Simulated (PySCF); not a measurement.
# 1,1,1-trifluoro-2,2,2-trichloroethane (C2Cl3F3): NMR shifts, electronic excitations and K edges in gas and solvents

Aim: compute the NMR shifts, electronic excitations and K edges of 1,1,1-trifluoro-2,2,2-trichloroethane (C2Cl3F3) (`FC(F)(F)C(Cl)(Cl)Cl`), and see what a dielectric continuum does where one was used.

The runs use PySCF 2.14.0, with density-fitted response routines of our own; the level of theory stands in each step. All values are computed, except where a source is named. Atoms count from 0, in the outputs and in this text.

**Measured values to compare with.**

NIST CCCBDB Release 22 (SRD 101), experimental dipoles reports, for the gas: dipole moment 0.74 D.

The runs below are set against these values where they give the same quantity.

## (1) Starting geometry

8 atoms, charge 0, multiplicity 1; geometry from: GFN2-xTB.

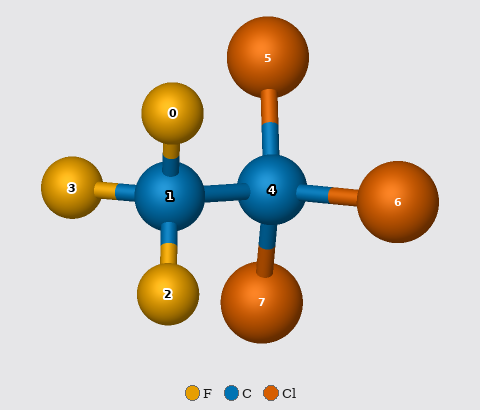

The starting geometry (fluorine amber, carbon blue, chlorine orange), atoms numbered; sticks join atoms by distance.

## (2) Optimising the geometry at PBE0-D3(BJ)/def2-SVP

The job: settings as JSON, then the geometry in Å.

```
{"job": {"xc": "PBE0", "basis": "def2-SVP", "d3": "d3bj", "grid": 1, "kind": "geom"}, "charge": 0, "multiplicity": 1}
F     -0.829863     1.265806    -0.949988
C     -0.757949     0.203942    -0.151130
F     -1.408154     0.502378     0.970952
F     -1.417667    -0.788071    -0.744073
C      0.705944    -0.186883     0.134414
Cl     1.495783    -0.566230    -1.404281
Cl     1.509387     1.180814     0.921153
Cl     0.711576    -1.602344     1.198389
```

What it wrote:

```text
step   0  E = -1754.79990816  max force = 0.024952
step   1  E = -1754.79889260  max force = 0.017782
step   2  E = -1754.79990012  max force = 0.008278
step   3  E = -1754.80041875  max force = 0.002132
step   4  E = -1754.80060021  max force = 0.002245
step   5  E = -1754.80063810  max force = 0.001824
step   6  E = -1754.80064951  max force = 0.000666
step   7  E = -1754.80064990  max force = 0.000172
optimisation converged
```

Run time: 1.8 min. Hardware: 1 thread, shared host.

The steps of the relaxation: (the energy doesn't fall at every step)

| step | energy from step 0 (eV) | largest force component (eV/Å) |
| --- | --- | --- |
| 0 | 0.0000 | 1.2831 |
| 1 | 0.0276 | 0.9144 |
| 2 | 0.0002 | 0.4257 |
| 3 | -0.0139 | 0.1096 |
| 4 | -0.0188 | 0.1154 |
| 5 | -0.0199 | 0.0938 |
| 6 | -0.0202 | 0.0342 |
| 7 | -0.0202 | 0.0088 |

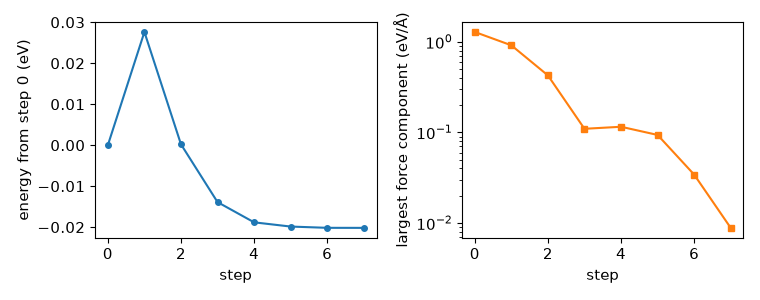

Energy and force, step by step.

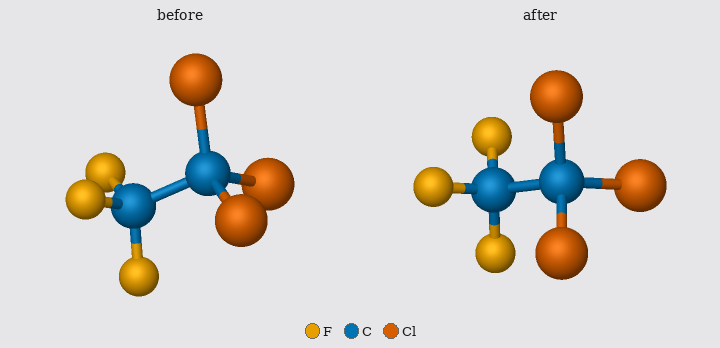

Before and after, at one scale.

Distances of close pairs at the start and the end, largest changes first:

```
  bond  before (Å)  after (Å)  change (Å)
 C1–C4       1.542      1.557      +0.015
 F0–C1       1.331      1.322      -0.008
 C1–F3       1.331      1.323      -0.008
 C1–F2       1.331      1.323      -0.008
C4–Cl6       1.771      1.765      -0.006
C4–Cl7       1.771      1.765      -0.006
C4–Cl5       1.771      1.766      -0.005
```

The end geometry stands in the next job.

```csv
at the end point,value
point group (found at 0.08 Å tolerance),C3v
"rotational constants (GHz, main isotopes)","1.323, 1.115, 1.114"
dipole moment (D),0.55
```

## (3) Nuclear shieldings: PBE0/pcSseg-1 in chloroform

The job: settings as JSON, then the geometry in Å.

```
{"job": {"kind": "nmr", "xc": "PBE0", "basis": "pcSseg-1", "solvent": "chloroform", "pop": true}, "charge": 0, "multiplicity": 1}
F     -1.449503     0.879043     0.514498
C     -0.577912     0.432820    -0.374236
F     -1.215340    -0.323431    -1.253294
F     -0.045736     1.465871    -1.005714
C      0.536036    -0.391384     0.334762
Cl     1.352825     0.656857     1.497587
Cl    -0.217988    -1.757309     1.159116
Cl     1.674435    -0.959331    -0.888361
```

Method: GIAO PBE0/pcSseg-1 NMR shielding, non-relativistic, IEF-PCM chloroform.

What it wrote:

```text
coarse grid: 10304 points
cycle   1  E = -1755.1451845411  dE =  1.461e+00  |g| = 1.048e+00  |ddm| = 2.826e+00
cycle   2  E = -1754.7017029704  dE =  4.435e-01  |g| = 1.913e+00  |ddm| = 1.903e+00
cycle   3  E = -1755.3568307544  dE = -6.551e-01  |g| = 1.118e-01  |ddm| = 1.289e+00
cycle   4  E = -1755.3577409137  dE = -9.102e-04  |g| = 8.393e-02  |ddm| = 1.323e-01
cycle   5  E = -1755.3593239187  dE = -1.583e-03  |g| = 9.195e-03  |ddm| = 6.985e-02
cycle   6  E = -1755.3593370411  dE = -1.312e-05  |g| = 1.919e-03  |ddm| = 8.557e-03
cycle   7  E = -1755.3593376705  dE = -6.294e-07  |g| = 3.439e-04  |ddm| = 1.871e-03
final grid: 92472 points
cycle   8  E = -1755.4223824058  dE = -4.445e-05  |g| = 5.970e-03  |ddm| = 1.803e-02
cycle   9  E = -1755.4223768146  dE =  5.591e-06  |g| = 7.536e-03  |ddm| = 8.673e-03
cycle  10  E = -1755.4223870664  dE = -1.025e-05  |g| = 1.484e-03  |ddm| = 6.010e-03
cycle  11  E = -1755.4223874429  dE = -3.765e-07  |g| = 3.169e-04  |ddm| = 1.419e-03
cycle  12  E = -1755.4223874629  dE = -2.004e-08  |g| = 6.847e-05  |ddm| = 2.751e-04
cycle  13  E = -1755.4223874637  dE = -8.276e-10  |g| = 1.145e-05  |ddm| = 5.524e-05
converged SCF energy = -1755.4223874637

GIAO shielding tensors (ppm)
atom      isotropic    diamagn.    paramagn.     s11        s22        s33       span
  0 F      270.736     470.201    -199.465    205.768    265.413    341.026    135.258
  1 C       58.497     237.258    -178.761     52.094     61.639     61.759      9.665
  2 F      270.536     470.206    -199.670    205.320    264.842    341.446    136.126
  3 F      270.659     470.179    -199.520    205.648    265.290    341.040    135.392
  4 C       69.755     243.834    -174.079     49.987     79.551     79.727     29.740
  5 Cl     515.855    1144.107    -628.253    180.377    405.424    961.763    781.386
  6 Cl     517.742    1144.109    -626.367    183.886    408.297    961.044    777.158
  7 Cl     517.275    1144.105    -626.829    183.050    407.635    961.141    778.090
```

It took 33 s on 1 thread, shared host.

The references, computed at this level on geometries of the same kind, shield at (ppm): ¹³C TMS 185.2, ¹⁹F CFCl3 179.6. Their shielding less the atom's gives the shift. The references are single molecules in the same continuum, so shifts against H2O, NH3, PH3, H3PO4 or CFCl3 are not on the usual liquid scales and can be off by tens of ppm. Atoms listed in one row are averaged.

```csv
atoms,environment,σ (ppm),δ (ppm)
C1,CF3 carbon,58.5,126.7
C4,fully substituted sp3 carbon bonded to 3 Cl,69.8,115.4
"F0, F2, F3",fluorine of a CF3 group,270.6,-91.0
"Cl5, Cl6, Cl7",chlorine bonded to C,517,–
```

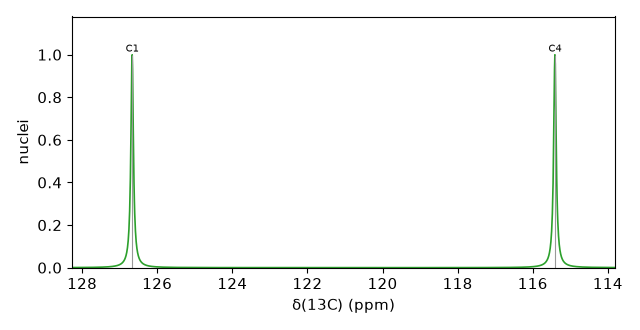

¹³C lines at the computed shifts, without couplings. Lines are broadened to a width of 0.08 ppm (Lorentzian).

The run also stored atomic charges by several schemes (e):

| atoms | Mulliken | IAO | Hirshfeld | ESP fit |
| --- | --- | --- | --- | --- |
| F0, F2, F3 | -0.24 | -0.26 | -0.08 | -0.08 |
| C1 | 0.91 | 0.81 | 0.23 | 0.43 |
| C4 | -0.46 | -0.05 | 0.06 | -0.72 |
| Cl5, Cl6, Cl7 | 0.08 | 0.01 | -0.02 | 0.18 |

ESP fit charges:

```csv
atom,value (e)
F0,-0.08
C1,0.43
F2,-0.08
F3,-0.08
C4,-0.72
Cl5,0.18
Cl6,0.18
Cl7,0.18
```

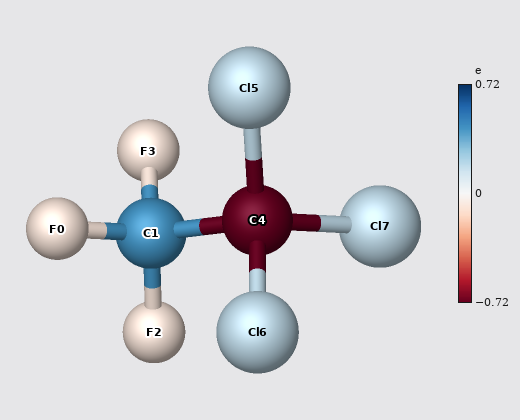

ESP fit charges, as colours on the atoms.

Mayer bond orders: F0–C1 1.04, C1–F2 1.04, C1–F3 1.04, C1–C4 0.78, C4–Cl5 1.05, C4–Cl6 1.05, C4–Cl7 1.05.

## (4) Excited states and response: CAM-B3LYP/def2-SVPD

Same as in step 3 but for these lines:

```diff
@@ -1,2 +1,2 @@
-{"job": {"kind": "nmr", "xc": "PBE0", "basis": "pcSseg-1", "solvent": "chloroform", "pop": true}, "charge": 0, "multiplicity": 1}
+{"job": {"kind": "uv", "xc": "CAM-B3LYP", "basis": "def2-SVPD", "dynamic": true, "nstates": 6, "ntriplets": 0}, "charge": 0, "multiplicity": 1}
 F     -1.449503     0.879043     0.514498
```

Level: TDDFT CAM-B3LYP/def2-SVPD, vertical, gas phase, core orbitals frozen in the response.

What it wrote:

```text
coarse grid: 10304 points
cycle   1  E = -1755.1200317601  dE =  1.544e+00  |g| = 1.146e+00  |ddm| = 3.519e+00
cycle   2  E = -1754.7960146893  dE =  3.240e-01  |g| = 1.799e+00  |ddm| = 2.714e+00
cycle   3  E = -1755.3981745647  dE = -6.022e-01  |g| = 9.071e-02  |ddm| = 1.789e+00
cycle   4  E = -1755.3991738243  dE = -9.993e-04  |g| = 6.149e-02  |ddm| = 1.563e-01
cycle   5  E = -1755.4000230717  dE = -8.492e-04  |g| = 1.154e-02  |ddm| = 1.018e-01
cycle   6  E = -1755.4000510424  dE = -2.797e-05  |g| = 2.511e-03  |ddm| = 1.484e-02
cycle   7  E = -1755.4000532220  dE = -2.180e-06  |g| = 6.206e-04  |ddm| = 6.365e-03
final grid: 92472 points
cycle   8  E = -1755.5887468894  dE = -1.962e-05  |g| = 3.839e-03  |ddm| = 3.713e-02
cycle   9  E = -1755.5887462559  dE =  6.335e-07  |g| = 4.348e-03  |ddm| = 7.088e-03
cycle  10  E = -1755.5887492654  dE = -3.009e-06  |g| = 4.996e-04  |ddm| = 3.656e-03
cycle  11  E = -1755.5887493195  dE = -5.415e-08  |g| = 1.392e-04  |ddm| = 7.766e-04
cycle  12  E = -1755.5887493236  dE = -4.052e-09  |g| = 5.615e-05  |ddm| = 2.263e-04
cycle  13  E = -1755.5887493242  dE = -6.717e-10  |g| = 6.424e-06  |ddm| = 7.514e-05
converged SCF energy = -1755.5887493242

Static polarisability (au): isotropic 67.832, principal 61.438 71.022 71.037

Singlet excitations
state   eV       nm        f      main configurations
  1   6.6369    186.8   0.00000   H->L 0.88
  2   7.0622    175.6   0.01570   H-1->L 0.72, H-3->L+1 0.10
  3   7.0660    175.5   0.01605   H-2->L 0.71, H-3->L+2 0.10
  4   7.2690    170.6   0.00134   H-3->L 0.61, H-1->L+1 0.17, H-2->L+2 0.14
  5   7.3162    169.5   0.00398   H->L+1 0.56, H-5->L 0.18
  6   7.3228    169.3   0.00435   H->L+2 0.56, H-4->L 0.18, H-2->L+2 0.08
```

Run time: 61 s. Hardware: 1 thread, shared host.

The orbitals next to the gap, with their largest atomic shares:

| orbital | eV | atoms |
| --- | --- | --- |
| HOMO−3 | -11.46 | Cl5 24 %, Cl7 24 %, Cl6 24 % |
| HOMO−2 | -11.18 | Cl6 42 %, Cl7 34 %, Cl5 15 % |
| HOMO−1 | -11.18 | Cl5 46 %, Cl7 27 %, Cl6 19 % |
| HOMO | -10.71 | Cl5 33 %, Cl7 33 %, Cl6 33 % |
| LUMO | -0.12 | Cl5 26 %, Cl7 25 %, Cl6 25 % |
| LUMO+1 | 0.51 | Cl5 38 %, C4 28 %, Cl7 17 % |
| LUMO+2 | 0.52 | Cl6 34 %, C4 28 %, Cl7 26 % |

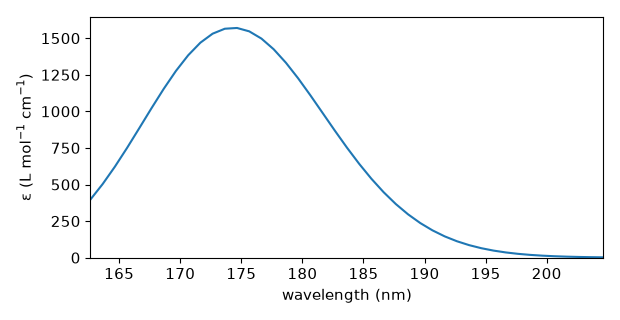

Absorption spectrum: each of the 6 states is a Gaussian band of 0.4 eV half-width at 1/e. Beyond the last state computed it falls off for lack of states.

Further results of this job:

```csv
property,computed,measured
dipole moment (D),0.65,0.74
polarisability (Å³),10.05,–
HOMO–LUMO gap (eV),10.59,–
−ε(HOMO) (eV),10.71,–
C6 with itself (au),2176,–
```

Measured: gas; NIST CCCBDB Release 22 (SRD 101), experimental dipoles.

## (5) Excited states and response: CAM-B3LYP/def2-SVPD in chloroform

Same as in step 4 but for these lines:

```diff
@@ -1,2 +1,2 @@
-{"job": {"kind": "uv", "xc": "CAM-B3LYP", "basis": "def2-SVPD", "dynamic": true, "nstates": 6, "ntriplets": 0}, "charge": 0, "multiplicity": 1}
+{"job": {"kind": "uv", "xc": "CAM-B3LYP", "basis": "def2-SVPD", "solvent": "chloroform", "nstates": 6, "ntriplets": 0}, "charge": 0, "multiplicity": 1}
 F     -1.449503     0.879043     0.514498
```

With the program's defaults for keys left out, this is: TDDFT CAM-B3LYP/def2-SVPD, vertical, IEF-PCM chloroform (non-equilibrium linear response), core orbitals frozen in the response.

What it wrote:

```text
coarse grid: 10304 points
cycle   1  E = -1755.1220846557  dE =  1.542e+00  |g| = 1.139e+00  |ddm| = 3.520e+00
cycle   2  E = -1754.8271295661  dE =  2.950e-01  |g| = 1.754e+00  |ddm| = 2.720e+00
cycle   3  E = -1755.3997053253  dE = -5.726e-01  |g| = 8.274e-02  |ddm| = 1.788e+00
cycle   4  E = -1755.4006134541  dE = -9.081e-04  |g| = 5.461e-02  |ddm| = 1.432e-01
cycle   5  E = -1755.4012853507  dE = -6.719e-04  |g| = 1.103e-02  |ddm| = 9.625e-02
cycle   6  E = -1755.4013115006  dE = -2.615e-05  |g| = 2.663e-03  |ddm| = 1.400e-02
cycle   7  E = -1755.4013138473  dE = -2.347e-06  |g| = 5.482e-04  |ddm| = 6.462e-03
final grid: 92472 points
cycle   8  E = -1755.5900067309  dE = -1.962e-05  |g| = 3.820e-03  |ddm| = 3.718e-02
cycle   9  E = -1755.5900061110  dE =  6.200e-07  |g| = 4.319e-03  |ddm| = 7.042e-03
cycle  10  E = -1755.5900090928  dE = -2.982e-06  |g| = 4.560e-04  |ddm| = 3.637e-03
cycle  11  E = -1755.5900091381  dE = -4.522e-08  |g| = 1.252e-04  |ddm| = 7.463e-04
cycle  12  E = -1755.5900091413  dE = -3.268e-09  |g| = 5.367e-05  |ddm| = 2.200e-04
cycle  13  E = -1755.5900091419  dE = -6.171e-10  |g| = 5.717e-06  |ddm| = 7.185e-05
converged SCF energy = -1755.5900091419

Static polarisability (au): isotropic 82.820, principal 73.457 87.494 87.510

Singlet excitations
state   eV       nm        f      main configurations
  1   6.6667    186.0   0.00000   H->L 0.88
  2   7.0792    175.1   0.02134   H-1->L 0.72, H-3->L+1 0.09
  3   7.0828    175.0   0.02181   H-2->L 0.72, H-3->L+2 0.09
  4   7.2934    170.0   0.00117   H-3->L 0.60, H-1->L+1 0.17, H-2->L+2 0.15
  5   7.3366    169.0   0.00489   H->L+1 0.56, H-5->L 0.18
  6   7.3430    168.8   0.00534   H->L+2 0.56, H-4->L 0.18, H-2->L+2 0.08
```

It took 41 s on 1 thread, shared host.

Key values: HOMO -10.63 eV, LUMO 0.00 eV; lowest singlet 6.67 eV.

## (6) K-edge absorption: BHandHLYP/def2-SVPD+aug-pcX-1

Same as in step 5 but for these lines:

```diff
@@ -1,2 +1,2 @@
-{"job": {"kind": "uv", "xc": "CAM-B3LYP", "basis": "def2-SVPD", "solvent": "chloroform", "nstates": 6, "ntriplets": 0}, "charge": 0, "multiplicity": 1}
+{"job": {"kind": "xas", "xc": "BHandHLYP", "basis": {"default": "aug-pcX-1", "H": "pcseg-1", "Cl": "def2-SVPD"}}, "charge": 0, "multiplicity": 1}
 F     -1.449503     0.879043     0.514498
```

Method: core-valence-separated TDA BHandHLYP/aug-pcX-1 H:pcseg-1 Cl:def2-SVPD, K edges, non-relativistic, gas phase.

What it wrote:

```text
coarse grid: 10304 points
cycle   1  E = -1755.3448617508  dE =  1.539e+00  |g| = 1.122e+00  |ddm| = 4.348e+00
cycle   2  E = -1755.1139898696  dE =  2.309e-01  |g| = 1.637e+00  |ddm| = 3.018e+00
cycle   3  E = -1755.6021796568  dE = -4.882e-01  |g| = 9.371e-02  |ddm| = 1.764e+00
cycle   4  E = -1755.6033264550  dE = -1.147e-03  |g| = 6.530e-02  |ddm| = 1.974e-01
cycle   5  E = -1755.6042609800  dE = -9.345e-04  |g| = 1.032e-02  |ddm| = 9.398e-02
cycle   6  E = -1755.6042830714  dE = -2.209e-05  |g| = 2.306e-03  |ddm| = 1.559e-02
cycle   7  E = -1755.6042845377  dE = -1.466e-06  |g| = 4.879e-04  |ddm| = 5.385e-03
final grid: 92472 points
cycle   8  E = -1755.7059233969  dE = -7.640e-05  |g| = 3.466e-03  |ddm| = 2.903e-02
cycle   9  E = -1755.7059232155  dE =  1.814e-07  |g| = 3.095e-03  |ddm| = 5.606e-03
cycle  10  E = -1755.7059246723  dE = -1.457e-06  |g| = 6.581e-04  |ddm| = 3.283e-03
cycle  11  E = -1755.7059247542  dE = -8.185e-08  |g| = 2.175e-04  |ddm| = 1.118e-03
cycle  12  E = -1755.7059247650  dE = -1.078e-08  |g| = 4.120e-05  |ddm| = 3.384e-04
cycle  13  E = -1755.7059247653  dE = -3.138e-10  |g| = 5.326e-06  |ddm| = 5.058e-05
converged SCF energy = -1755.7059247653

C K edge
   eV          f      from atoms
  287.763   0.08266   C4
  287.775   0.08267   C4
  288.120   0.03710   C4
  292.256   0.02788   C4
  292.258   0.06648   C1
  292.271   0.06647   C1
  293.004   0.00334   C4
  293.152   0.02348   C1
  293.740   0.00095   C4
  293.740   0.00095   C4
  293.863   0.00227   C4
  293.954   0.07266   C1

F K edge
   eV          f      from atoms
  687.051   0.03089   F2
  687.071   0.03246   F3 F0
  687.074   0.02778   F0 F3
  687.912   0.00058   F3
  687.913   0.00064   F2 F0
  687.914   0.00009   F0 F2
  688.403   0.00139   F3
  688.407   0.00164   F0
  688.411   0.00179   F2
  688.509   0.00199   F2
  688.513   0.00076   F3 F0
  688.514   0.00529   F0 F3
  689.542   0.02224   F2
  689.550   0.02512   F3 F0
  689.552   0.01121   F0 F3
  689.800   0.00270   F2
```

Run time: 36 s. Hardware: 1 thread, shared host.

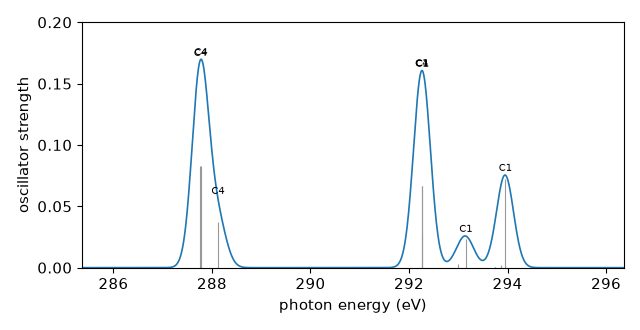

The C K edge. Lines are broadened to a width of 0.40 eV (Gaussian).

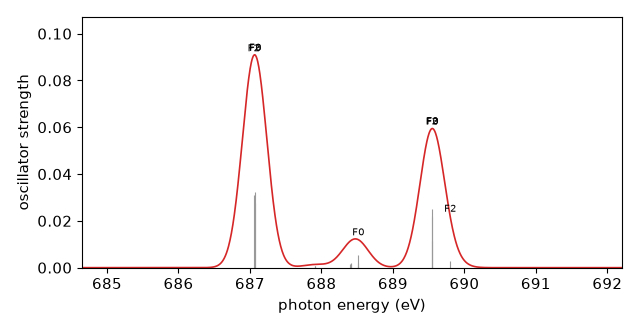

The F K edge. Lines are broadened to a width of 0.40 eV (Gaussian).

## (7) Side by side: electronic excitations

Excitations and ground-state properties, with basis size and wall time:

| run | lowest singlet (eV) | brightest (eV) | f | gap (eV) | α (Å³) | μ (D) | functions | time |
| --- | --- | --- | --- | --- | --- | --- | --- | --- |
| CAM-B3LYP/def2-SVPD | 6.64 | 7.07 | 0.016 | 10.59 | 10.05 | 0.65 | 190 | 61 s |
| CAM-B3LYP/def2-SVPD in chloroform | 6.67 | 7.08 | 0.022 | 10.63 | 12.27 | 0.74 | 190 | 41 s |

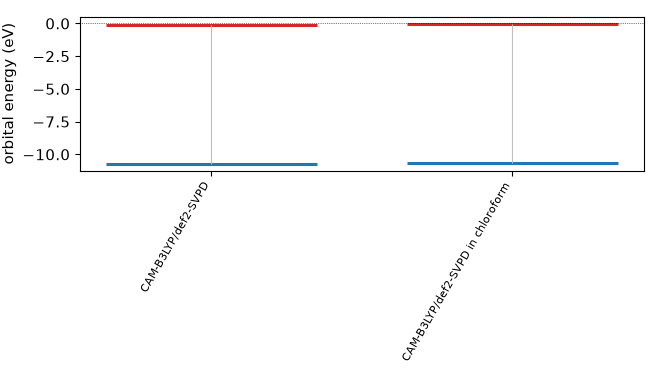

HOMO (blue) and LUMO (red) run by run.

## (8) Outcome

| quantity | value |
| --- | --- |
| point group | C3v |
| rotational constants (main isotopes) | 1.32, 1.11, 1.11 GHz |
| ¹³C shifts against TMS (PBE0/pcSseg-1, chloroform) | 126.7, 115.4 ppm |
| ¹⁹F shifts against CFCl3 (PBE0/pcSseg-1, chloroform, means over atoms taken as alike) | -91.0 ppm |
| shieldings of Cl (PBE0/pcSseg-1, chloroform, a mean where the table joins atoms) | Cl5 517.0 ppm |
| lowest singlet (CAM-B3LYP/def2-SVPD) | 6.64 eV (187 nm), f = 0.000 |
| brightest single state of those computed | state 3, 7.07 eV, f = 0.016 |
| C K edge | first line 287.76 eV, strongest 287.77 eV (f = 0.083) |
| F K edge | first line 687.05 eV, strongest 687.07 eV (f = 0.032) |
| range of the lowest singlet | 6.64 to 6.67 eV |

In words: Relaxing lowered the energy by 0.020 eV in 7 steps; the close pair that moved most is C1–C4, from 1.542 to 1.557 Å. No frequency check was run at this level, so the end point may be a saddle. C4 stands next to heavy halogen, whose spin-orbit shielding this run leaves out, so the computed shift lies too far downfield, most of all for carbon beside Br or I. At PBE0/pcSseg-1: Shielding is most anisotropic at Cl5, Cl6, Cl7 (span 779 ppm, paramagnetic term -627 ppm). The lowest singlet, at 6.64 eV, is HOMO→LUMO 0.88 and is dark; of the 6 states computed, the strongest absorption comes from states 2 to 3 together at 7.07 eV. The dipole moment, 0.65 D, compares with 0.74 D measured (one conformer here). At the C edge the strongest single line lifts a 1s electron of C4 into LUMO+2 (weight 0.75), 0.0 eV above the first line. At the F edge the strongest single line lifts a 1s electron of F3 into several orbitals, led by LUMO+2 (weight 0.31), 0.0 eV above the first line. Absolute edge energies from this method are off by several eV; spacings are better. The lowest singlet runs from 6.64 eV (CAM-B3LYP/def2-SVPD) to 6.67 eV (CAM-B3LYP/def2-SVPD in chloroform), while the orbital gap spans 10.59 to 10.63 eV. The lowest state need not be the same one in every run.
